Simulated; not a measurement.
# How many bands does the GW gap of YF3 (Pnma) need?

How do accuracy and time trade against each other in G0W0 on YF3 (Pnma)?

Program: an electronic-structure code. Level of theory: G0W0 on PBE, plane waves, PAW. Results are calculated unless marked as measured.

## Step 1: The starting structure

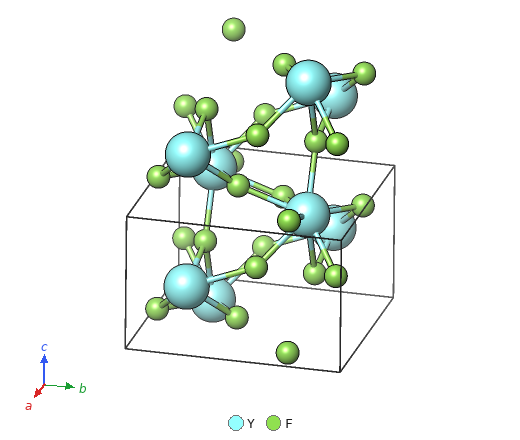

The starting structure, seen slightly off an axis (yttrium teal, fluorine green). 1×1×2 cells are drawn. Bonds to atoms that aren't drawn are left out.

Structure file:

```xyz
16
Lattice="6.3537 0.0000 0.0000 0.0000 6.8545 0.0000 0.0000 0.0000 4.3953" Properties=species:S:1:pos:R:3 pbc="T T T"
Y     2.3337    1.7136    0.2598
Y     0.8431    5.1409    2.4574
Y     5.5106    1.7136    1.9379
Y     4.0200    5.1409    4.1355
F     3.3211    1.7136    2.5976
F     6.2095    5.1409    0.4000
F     0.1442    1.7136    3.9953
F     3.0326    5.1409    1.7977
F     1.0496    0.4407    1.6504
F     2.1272    6.4138    3.8481
F     4.2265    2.9865    0.5472
F     5.3041    3.8680    2.7449
F     5.3041    6.4138    2.7449
F     4.2265    0.4407    0.5472
F     2.1272    3.8680    3.8481
F     1.0496    2.9865    1.6504
```

The cell and positions come from the Crystallography Open Database and are kept as given unless a step says otherwise. The default PAW set here is soft_2. Its files were made with PBE.

## Step 2: 282 empty bands, screening to 75 eV

G0W0 replaces the xc potential by the self-energy, built once from these orbitals. Only a window of levels is corrected, while the sums run over the empty bands that the input names.

File input.yaml:

```yaml
crystal:
  lattice:
    - [6.3537, 0.0, 0.0]
    - [0.0, 6.8545, 0.0]
    - [0.0, 0.0, 4.3953]
  atoms:
    - { symbol: "Y", position: [0.3673, 0.25, 0.0591] }
    - { symbol: "Y", position: [0.1327, 0.75, 0.5591] }
    - { symbol: "Y", position: [0.8673, 0.25, 0.4409] }
    - { symbol: "Y", position: [0.6327, 0.75, 0.9409] }
    - { symbol: F, position: [0.5227, 0.25, 0.591] }
    - { symbol: F, position: [0.9773, 0.75, 0.091] }
    - { symbol: F, position: [0.0227, 0.25, 0.909] }
    - { symbol: F, position: [0.4773, 0.75, 0.409] }
    - { symbol: F, position: [0.1652, 0.0643, 0.3755] }
    - { symbol: F, position: [0.3348, 0.9357, 0.8755] }
    - { symbol: F, position: [0.6652, 0.4357, 0.1245] }
    - { symbol: F, position: [0.8348, 0.5643, 0.6245] }
    - { symbol: F, position: [0.8348, 0.9357, 0.6245] }
    - { symbol: F, position: [0.6652, 0.0643, 0.1245] }
    - { symbol: F, position: [0.3348, 0.5643, 0.8755] }
    - { symbol: F, position: [0.1652, 0.4357, 0.3755] }
kpoints:
  mp_grid: { grid: [2, 2, 4] }
hamiltonian:
  xc: pbe
scf:
  occupations: { method: fixed }
gw:
  n_empty_bands: 282
  ecut_chi: 75.0
  qp_bands: [v4, c4]
  qp_kpoints: band_edges
  screening: { model: contour_deformation }
```

Command:

```bash
$ dft run input.yaml --threads 3 --pin off --max-ram 64512MiB --backend cuda --events-out ev --progress --plain --runs-dir out --devices 1 --max-vram 24GiB  # rebuilt from the run's record
```

Numbers of over 12 decimals in the logs are rounded to 6 here.

Output:

```text
GPUs: using 1 of 1 available (devices: 1).
Engine: dft, x86_64-unknown-linux-gnu
Pseudopotentials: kind: paw
Pseudopotential: Y, paw, valence charge 11, recommended cutoff 420 eV (normal), Y.paw
Pseudopotential: F, paw, valence charge 7, recommended cutoff 420 eV (normal), F.paw
Functional definition: PBE
  parameter kappa = 0.804
  parameter beta = 0.066725
  exchange = pbe_x(kappa = kappa, mu = beta*pi^2/3)
  correlation = pbe_c(beta = beta)
device memory: the entry about to start is reckoned to put 3.8 GiB on a device that reports 62.0 GiB free (of which the cap on the GPU budget leaves the run 24.0 GiB)
GPU FFT provider: cuFFT
GPU libraries: cuBLAS 13.8.2, cuFFT 12.4.0, cuSOLVER 12.3.4
Crystal: 16 atoms, lattice volume = 191.422 Å³
Basis set: ecut = 420 eV, 3753 PW (Γ)
Bands: 80, of which v1, the nominal top of the filled ones, is band 64 counted from 1 (63 counted from 0)
Symmetry: 8 space group operations
Space group: Pnma (ITA 62), of the structure as read, at distance tolerance 5.8e-5 Å
k-points: 12 of 16
Non-local potential: Y, projectors of the file, l = 0: 3, l = 1: 2, l = 2: 2, l = 3: 1
Non-local potential: F, projectors of the file, l = 0: 2, l = 1: 2, l = 2: 1
PAW form: soft (Blöchl's): semilocal exchange-correlation on the pseudo side does not see the compensation charge
PAW one-centre angular grid: Y, 590 points (default); XC on 64 Gauss nodes
PAW one-centre angular grid: F, 110 points (default); XC on 64 Gauss nodes
Initial density: superposition of atomic densities (neutral atoms: chi_scale 0, normalization atom), corrected by the library's trained network
Initial wavefunctions: pseudopotential atomic-orbital guess
GPU buffer pool allocated for 64800 grid points (all kernels)
GPU transforms: local potential and band sums: pruned to the plane-wave sphere, on 45×45×30
Functional: x = pbe(κ = 0.804, μ = 0.219515), c = pbe(β = 0.066725)
SCF iter   1: F=—  HF=-25127.443536 eV  |F-HF|=—  |Δ(HF+E_count)|=         —  Δρ=1.39e-3  dr2=9.56e-4  ethr=1.77e-3  ⟨swp⟩=4.8  Hψ=3106  notcnv=0  defer=157
preconditioner: auto → Resta (q_TF=auto, 2.551 Å⁻¹)  ε∞=3.8  [insulator: Δε(μ)=7.888 eV  Ē_g=17.708 eV  n_scr=54 (ndim 8)  ℏωp=29.4 eV  f_vac=0.033  ε∞_Penn≈3.8]
SCF iter   2: F=—  HF=-25127.447917 eV  |F-HF|=—  |Δ(HF+E_count)|=   4.38e-3  Δρ=7.72e-4  dr2=3.22e-4  ethr=7.47e-7  ⟨swp⟩=2.4  Hψ=1986  notcnv=0  defer=162
SCF iter   3: F=—  HF=-25127.449346 eV  |F-HF|=—  |Δ(HF+E_count)|=   1.43e-3  Δρ=1.44e-4  dr2=2.54e-5  ethr=2.52e-7  ⟨swp⟩=2.0  Hψ=1644  notcnv=0  defer=162
SCF iter   4: F=—  HF=-25127.449349 eV  |F-HF|=—  |Δ(HF+E_count)|=   3.48e-6  Δρ=5.24e-5  dr2=3.74e-6  ethr=1.99e-8  ⟨swp⟩=2.0  Hψ=1486  notcnv=0  defer=114
SCF iter   5: F=—  HF=-25127.449351 eV  |F-HF|=—  |Δ(HF+E_count)|=   1.94e-6  Δρ=1.53e-5  dr2=4.52e-7  ethr=2.93e-9  ⟨swp⟩=2.0  Hψ=1328  notcnv=0  defer=114
SCF iter   6: F=-25127.449351 eV  HF=-25127.449351 eV  |F-HF|=1.33e-8  |Δ(HF+E_count)|=   2.84e-7  Δρ=4.42e-6  dr2=3.67e-8  ethr=7.81e-11  ⟨swp⟩=9.6  Hψ=3178  notcnv=0
SCF 1 converged in 6 iterations: F = -25127.449351 eV  dr2 = 3.67e-8
  greatest PAW one-centre occupation: 0.994 electrons in one spin orbital (limit 2), on the Y atom at site 3 (counted from 0), in its partial waves of l = 0
device memory: the entry about to start is reckoned to put 4.8 GiB (of the 4.9 GiB reckoned in all, the device holds 0.1 GiB already) on a device that reports 60.6 GiB free (of which the cap on the GPU budget leaves the run 23.9 GiB)
NSCF: frozen V_eff on 12 k-points
the band table was solved once the SCF had ended and its energy, with any forces and stress, was formed, with the checks that follow a solve (3427 applications of the Hamiltonian). They found nothing against the state; the energy, forces and stress were not computed again (output.eigenvalues in the input reference)
device memory: the entry about to start is reckoned to put 4.7 GiB on a device that reports 60.7 GiB free (of which the cap on the GPU budget leaves the run 24.0 GiB)
NSCF: frozen V_eff on 12 k-points
G₀W₀ screening: q 1/12
[... further progress lines ...]
SCF converged after 6 iterations
Free energy (F): -25127.449351 eV
Harris-Foulkes:  -25127.449351 eV  (|F-HF|=1.33e-8)
Internal energy: -25127.449351 eV  (E = F + TS)
E sigma→0 (E₀):  -25127.449351 eV
Fermi energy:    5.538517 eV
--- Per-component energies (eV) ---
  E_band       = -644.842654
  E_kinetic    = 3709.367052
  E_local      = -8228.667015  (includes V_loc(G=0)·N_el)
  E_nonlocal   = 1078.086077
  E_hartree    = 2919.810597
  E_xc         = -1660.513792
  E_vxc        = -2036.183911  (∫ρ·V_xc dr)
  E_paw        = -13709.027469  (= ΣΔE_a)
  E_vpaw       = -1007.089289  (= ΣTr[D̂ρ^β])
  E_aug_tail   = 0.025105  (compensation charges beyond the density's cutoff)
  E_ewald      = -9236.529907
  E_smearing   = -0.000000  (= −TS)
  E_closure    = 0.000000  (closes the sum)
  Σ components = -25127.449351   (vs F -25127.449351, Δ=0.00e0)
--- Band table (eV; the first three rows and the last of 12) ---
  k-point 0: bands = [... 60 lower, 5.3843, 5.4352, 5.4455, 5.4815, 13.4820, 13.7727, 13.8203, 13.9275, ... 12 higher]
  k-point 1: bands = [... 60 lower, 5.1796, 5.2794, 5.4843, 5.4945, 13.5713, 13.7614, 13.8202, 13.9170, ... 12 higher]
  k-point 2: bands = [... 60 lower, 5.1188, 5.1188, 5.5385, 5.5385, 13.4309, 13.4309, 13.8681, 13.8681, ... 12 higher]
  k-point 11: bands = [... 60 lower, 5.3248, 5.3248, 5.3248, 5.3248, 13.7585, 13.7585, 13.7585, 13.7585, ... 12 higher]
--- G₀W₀: contour deformation, 5 samples at zero and on the imaginary axis and 0 off it, 16 q-points, 282 empty bands' worth ---
  eigenvalues of the whole cell's RPA ε∞ on this k-mesh (on a slab, of 1 + 4πα/V) = 2.5506, 2.6098, 2.6858; static W/v taken at q = 0 is 0.380584
  bands read: the sum over 346 bands ends inside a degenerate multiplet in 3 slots, whose members it reads at an even weight; the widest, k=9: bands 345 to 348 (counted from 1) at 2/4 each
  gw.qp_kpoints: band_edges: 12 of 12 stored k-points solved, in 1 pass; an edge of the gap read off the rows below is read off those points alone
    ik  band        ε_KS         Σx   Σc(E_QP)       V_xc       Z   E_QP_lin       E_QP  E_QP is
     0    61      5.3843   -32.1103     6.1286   -24.1154  0.7898     3.4797     3.5179  root
     0    62      5.4352   -32.3057     6.0038   -24.5206  0.7930     3.6209     3.6541  root
     0    63      5.4455   -32.3550     6.1462   -24.3618  0.7915     3.5621     3.5985  root
     0    64      5.4815   -32.3282     5.9489   -24.6325  0.7947     3.7039     3.7348  root
     0    65     13.4820    -8.1495    -4.0884   -13.7670  0.8622    15.0262    15.0111  root
     0    66     13.7727    -9.5689    -4.3393   -15.9314  0.8514    15.8266    15.7958  root
     0    67     13.8203   -10.5533    -4.2269   -16.8465  0.8516    15.9171    15.8865  root
     0    68     13.9275   -10.8478    -4.1822   -17.1152  0.8468    16.0458    16.0127  root
     1    61      5.1796   -31.9140     6.1318   -23.8918  0.7902     3.2498     3.2892  root
     1    62      5.2794   -32.0850     6.0204   -24.2423  0.7920     3.4216     3.4570  root
     1    63      5.4843   -32.2767     6.1251   -24.3100  0.7905     3.6060     3.6427  root
     1    64      5.4945   -32.3571     6.1309   -24.3888  0.7914     3.6211     3.6571  root
     1    65     13.5713    -9.4769    -4.2660   -15.6900  0.8518    15.5463    15.5183  root
     1    66     13.7614    -9.1733    -4.4272   -15.5923  0.8506    15.7838    15.7531  root
     1    67     13.8202    -9.7518    -4.3092   -16.0891  0.8508    15.8793    15.8483  root
     1    68     13.9170    -9.8456    -4.2985   -16.1552  0.8498    15.9589    15.9281  root
     2    61      5.1188   -31.9873     5.9565   -24.2233  0.7935     3.2772     3.3113  root
     2    62      5.1188   -31.9873     5.9565   -24.2233  0.7935     3.2772     3.3113  root
     2    63      5.5385   -32.3561     6.1545   -24.3531  0.7905     3.6531     3.6901  root
     2    64      5.5385   -32.3561     6.1545   -24.3531  0.7905     3.6531     3.6901  root
     2    65     13.4309    -9.2753    -4.3446   -15.6020  0.8528    15.4419    15.4130  root
     2    66     13.4309    -9.2753    -4.3446   -15.6020  0.8528    15.4419    15.4130  root
     2    67     13.8681   -10.1197    -4.3183   -16.5060  0.8494    15.9684    15.9360  root
     2    68     13.8681   -10.1197    -4.3183   -16.5060  0.8494    15.9684    15.9360  root
[...]
11    61      5.3248   -32.0566     6.1333   -24.0509  0.7899     3.4139     3.4525  root
    11    62      5.3248   -32.0566     6.1333   -24.0509  0.7899     3.4139     3.4525  root
    11    63      5.3248   -32.0566     6.1333   -24.0509  0.7899     3.4139     3.4525  root
    11    64      5.3248   -32.0566     6.1333   -24.0509  0.7899     3.4139     3.4525  root
    11    65     13.7585   -10.0171    -4.3190   -16.3905  0.8490    15.8450    15.8128  root
    11    66     13.7585   -10.0171    -4.3190   -16.3905  0.8490    15.8450    15.8128  root
    11    67     13.7585   -10.0171    -4.3190   -16.3905  0.8490    15.8450    15.8128  root
    11    68     13.7585   -10.0171    -4.3190   -16.3905  0.8490    15.8450    15.8128  root
```

Elapsed: 11 s, on 1 × NVIDIA H100 80GB HBM3 (shared by 3 runs) with 3 threads of AMD EPYC 7R13 (Zen 3), shared host; peak memory 1.5 GiB; 18 s of CPU time.

The column dr2 measures how far the density is from self-consistency, as an energy; F and HF (Harris–Foulkes) agree once it is small.

This step gave:

| Item | Value |
| --- | --- |
| bands summed | 346 |
| RPA ε∞ on this mesh (eigenvalues) | 2.551, 2.610, 2.686 |
| plane waves in the screening matrix | 291 |
| q-points in the mesh | 16 |
| G0W0 gap on the mesh | 11.28 eV |
| k of the valence top | 0, 0, 0 |
| k of the conduction bottom | 0, 0, 0 |
| starting gap on the mesh | 7.892 eV |
| Z at the valence top | 0.7947 |
| Z at the conduction bottom | 0.8622 |
| least direct G0W0 gap on the computed points | 11.28 eV |

The gap on the mesh goes from 7.89 eV to 11.28 eV, a correction of +3.38 eV, though a band edge has moved to another state.

## Step 3: 798 empty bands, screening to 150 eV

Bands and screening cutoff are moved together, since each hides the error of the other.

input.yaml: that of step 2 with these lines changed.

```diff
@@ -29,4 +29,4 @@
 gw:
-  n_empty_bands: 282
-  ecut_chi: 75.0
+  n_empty_bands: 798
+  ecut_chi: 150.0
   qp_bands: [v4, c4]
```

Output:

```text
GPUs: using 1 of 1 available (devices: 1).
[...]
GPU FFT provider: cuFFT
GPU libraries: cuBLAS 13.8.2, cuFFT 12.4.0, cuSOLVER 12.3.4
Crystal: 16 atoms, lattice volume = 191.422 Å³
Basis set: ecut = 420 eV, 3753 PW (Γ)
Bands: 80, of which v1, the nominal top of the filled ones, is band 64 counted from 1 (63 counted from 0)
Symmetry: 8 space group operations
[...]
k-points: 12 of 16
[...]
GPU buffer pool allocated for 64800 grid points (all kernels)
[...]
SCF iter   1: F=—  HF=-25127.443536 eV  |F-HF|=—  |Δ(HF+E_count)|=         —  Δρ=1.39e-3  dr2=9.56e-4  ethr=1.77e-3  ⟨swp⟩=4.8  Hψ=3106  notcnv=0  defer=157
[...]
SCF iter   6: F=-25127.449351 eV  HF=-25127.449351 eV  |F-HF|=1.33e-8  |Δ(HF+E_count)|=   2.84e-7  Δρ=4.42e-6  dr2=3.67e-8  ethr=7.81e-11  ⟨swp⟩=9.6  Hψ=3178  notcnv=0
SCF 1 converged in 6 iterations: F = -25127.449351 eV  dr2 = 3.67e-8
[...]
NSCF: frozen V_eff on 12 k-points
[...]
G₀W₀ screening: q 1/12
[... further progress lines ...]
SCF converged after 6 iterations
Free energy (F): -25127.449351 eV
[...]
Internal energy: -25127.449351 eV  (E = F + TS)
E sigma→0 (E₀):  -25127.449351 eV
Fermi energy:    5.538517 eV
[...]
--- Band table (eV; the first three rows and the last of 12) ---
  k-point 0: bands = [... 60 lower, 5.3843, 5.4352, 5.4455, 5.4815, 13.4820, 13.7727, 13.8203, 13.9275, ... 12 higher]
  k-point 1: bands = [... 60 lower, 5.1796, 5.2794, 5.4843, 5.4945, 13.5713, 13.7614, 13.8202, 13.9170, ... 12 higher]
  k-point 2: bands = [... 60 lower, 5.1188, 5.1188, 5.5385, 5.5385, 13.4309, 13.4309, 13.8681, 13.8681, ... 12 higher]
  k-point 11: bands = [... 60 lower, 5.3248, 5.3248, 5.3248, 5.3248, 13.7585, 13.7585, 13.7585, 13.7585, ... 12 higher]
[...]
0    61      5.3843   -32.1103     6.0219   -24.1154  0.7839     3.3688     3.4112  root
     0    62      5.4352   -32.3057     5.8782   -24.5206  0.7867     3.4908     3.5284  root
     0    63      5.4455   -32.3550     6.0404   -24.3618  0.7853     3.4522     3.4927  root
     0    64      5.4815   -32.3282     5.8208   -24.6325  0.7882     3.5713     3.6066  root
     0    65     13.4820    -8.1495    -4.2540   -13.7670  0.8604    14.8572    14.8455  root
     0    66     13.7727    -9.5689    -4.6074   -15.9314  0.8492    15.5501    15.5277  root
     0    67     13.8203   -10.5533    -4.4991   -16.8465  0.8487    15.6367    15.6143  root
     0    68     13.9275   -10.8478    -4.4497   -17.1152  0.8438    15.7695    15.7452  root
[...]
11    65     13.7585   -10.0171    -4.5853   -16.3905  0.8467    15.5701    15.5465  root
    11    66     13.7585   -10.0171    -4.5853   -16.3905  0.8467    15.5701    15.5465  root
    11    67     13.7585   -10.0171    -4.5853   -16.3905  0.8467    15.5701    15.5465  root
    11    68     13.7585   -10.0171    -4.5853   -16.3905  0.8467    15.5701    15.5465  root
```

The job ended after 23 s (1 × NVIDIA H100 80GB HBM3 (shared by 3 runs) with 3 threads; peak memory 2.5 GiB; 45 s of CPU time).

Numbers from this step:

* bands summed: 862
* RPA ε∞ on this mesh (eigenvalues): 2.538, 2.594, 2.672
* plane waves in the screening matrix: 793
* q-points in the mesh: 16
* G0W0 gap on the mesh: 11.24 eV
* k of the valence top: 0, 0, 0
* k of the conduction bottom: 0, 0, 0
* starting gap on the mesh: 7.892 eV
* Z at the valence top: 0.7882
* Z at the conduction bottom: 0.8604
* least direct G0W0 gap on the computed points: 11.24 eV

Against the run with 2×2×4 mesh, 282 empty bands, screening to 75 eV, the gap moves by −0.04 eV.

## Step 4: Changing the frequency model: 2×2×4 mesh, 798 empty bands, screening to 150 eV, plasmon pole

A plasmon pole stands in for the full frequency dependence of the screening; this run shows what that costs in accuracy.

input.yaml: that of step 3 with these lines changed.

```diff
@@ -33,2 +33,2 @@
   qp_kpoints: band_edges
-  screening: { model: contour_deformation }
+  screening: { model: godby_needs }
```

Output:

```text
GPUs: using 1 of 1 available (devices: 1).
[...]
GPU FFT provider: cuFFT
GPU libraries: cuBLAS 13.8.2, cuFFT 12.4.0, cuSOLVER 12.3.4
Crystal: 16 atoms, lattice volume = 191.422 Å³
Basis set: ecut = 420 eV, 3753 PW (Γ)
Bands: 80, of which v1, the nominal top of the filled ones, is band 64 counted from 1 (63 counted from 0)
Symmetry: 8 space group operations
[...]
k-points: 12 of 16
[...]
0    68     13.9275   -10.8478    -4.3662   -17.1152  0.8610    15.8369    15.8287  root
[...]
11    65     13.7585   -10.0171    -4.5111   -16.3905  0.8645    15.6356    15.6207  root
    11    66     13.7585   -10.0171    -4.5111   -16.3905  0.8645    15.6356    15.6207  root
    11    67     13.7585   -10.0171    -4.5111   -16.3905  0.8645    15.6356    15.6207  root
    11    68     13.7585   -10.0171    -4.5111   -16.3905  0.8645    15.6356    15.6207  root
[key lines of the parts left out:]
SCF converged after 6 iterations
Free energy (F): -25127.449351 eV
Fermi energy:    5.538517 eV
```

Run time: 54 s. Hardware: 1 × NVIDIA H100 80GB HBM3 (shared by 3 runs) with 3 threads; peak memory 3.5 GiB; 2 min of CPU time.

Numbers from this step:

```yaml
bands_summed: 862
plasmon_pole_fit_frequency: 30.36 eV
rpa_eps_infinity_on_this_mesh_eigenvalues: 2.538, 2.594, 2.672
plane_waves_in_the_screening_matrix: 793
g0w0_gap_on_the_mesh: 11.25 eV
k_of_the_valence_top: 0, 0, 0
k_of_the_conduction_bottom: 0, 0, 0
starting_gap_on_the_mesh: 7.892 eV
least_direct_g0w0_gap_on_the_computed_points: 11.25 eV
```

Against the run with 2×2×4 mesh, 798 empty bands, screening to 150 eV, the gap moves by +0.014 eV.

## Step 5: Convergence and cost

Times are wall times on 1 × NVIDIA H100 80GB HBM3 (shared by 3 runs) with 3 threads of AMD EPYC 7R13 (Zen 3), shared host, good to a factor of about two.

| mesh | files | frequency | bands summed | cutoff (eV) | start (eV) | G0W0 (eV) | time | host memory (GiB) |
| --- | --- | --- | --- | --- | --- | --- | --- | --- |
| 2×2×4 | default PAW | contour deformation | 346 | 75 | 7.892 | 11.276 | 11 s | 1.5 |
| 2×2×4 | default PAW | contour deformation | 862 | 150 | 7.892 | 11.239 | 23 s | 2.5 |
| 2×2×4 | default PAW | plasmon pole | 862 | 150 | 7.892 | 11.253 | 54 s | 3.5 |

How the two edges are built up, in eV (the quasiparticle level is the starting level plus Σx plus Σc less Vxc):

| run | edge | start | Σx | Σc | Vxc | Z | QP |
| --- | --- | --- | --- | --- | --- | --- | --- |
| 346 bands | valence top | 5.48 | -32.33 | 5.95 | -24.63 | 0.79 | 3.73 |
| 346 bands | conduction bottom | 13.48 | -8.15 | -4.09 | -13.77 | 0.86 | 15.01 |
| 862 bands | valence top | 5.48 | -32.33 | 5.82 | -24.63 | 0.79 | 3.61 |
| 862 bands | conduction bottom | 13.48 | -8.15 | -4.25 | -13.77 | 0.86 | 14.85 |

 Where G0W0 reorders the edges (346 bands and 862 bands), the two states listed lie further apart at the start than the starting gap.

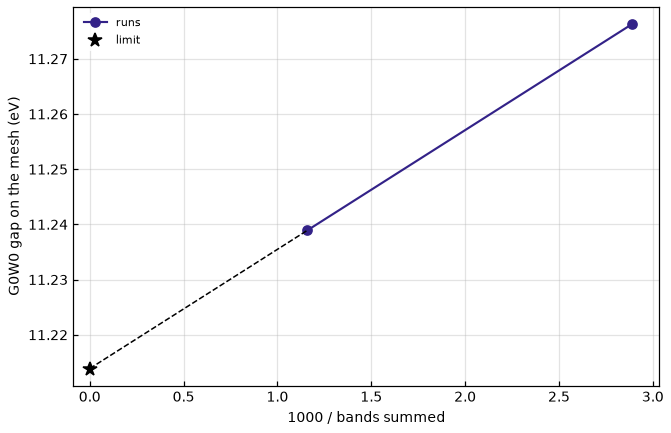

The gap against one over the number of bands; the dashed line carries the two highest rungs to the limit.

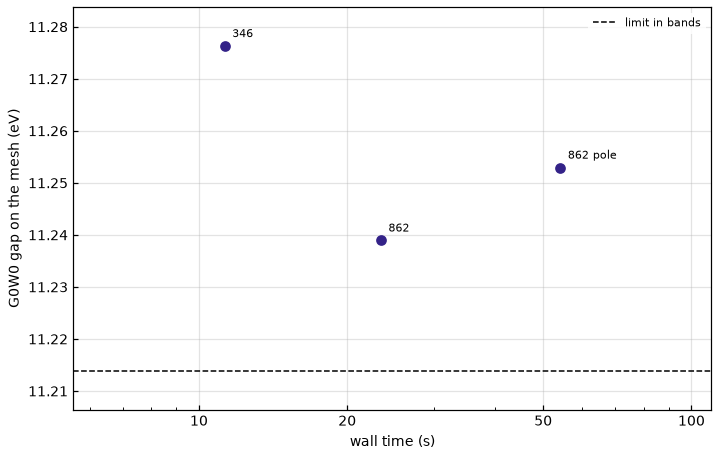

Result against wall time.

## Step 6: Summary of results

```json
{
 "346 bands, 75 eV": "11.276 eV",
 "862 bands, 150 eV": "11.239 eV",
 "estimated limit in bands and cutoff": "11.21 eV",
 "mesh and start": "2×2×4, PBE"
}
```

A line in one over the bands through the two rungs gives 11.21 eV, −0.03 eV from the top rung; with two points alone it is an unchecked estimate. The rungs stand 0.06 eV (346 bands) and 0.03 eV (862 bands) from it. From 346 to 862 bands the gap moves by −0.04 eV while the time grows 2.1-fold. Σc changes by −0.13 eV at the valence top and −0.17 eV at the conduction bottom, so the levels themselves move more than the gap between them. The plasmon-pole model gives +0.01 eV against contour deformation, 0 % of the correction, and saved no time in this program. The 2×2×4 mesh is coarse for this cell (its supercell is 13 Å along the shortest edge). The RPA ε∞ on it, from the PBE start, is 2.54, 2.59 and 2.67; such meshes misread the long-range screening, most where the gap is narrow. The many-body steps are scalar-relativistic: spin-orbit coupling is not in them.

[Paths, hosts, dates, memory and timing lines, banners, echoed tables and standing remarks are left out of the program output.]

[Logs are printed without paths, hosts, clocks, repeated set-up lines and the standing remarks that a program may print on its own settings, such as how far it seeks lower states.]

[Runs of the session that timed out or met a known fault of the program may be left out.]

[Cells called generated may have been cut or substituted from an entry of the Crystallography Open Database or the Materials Project.]

[Hosts, paths, dates, database ids (printed as entryN), source tags and the programs' standing remarks are cut or masked in the printed files.]
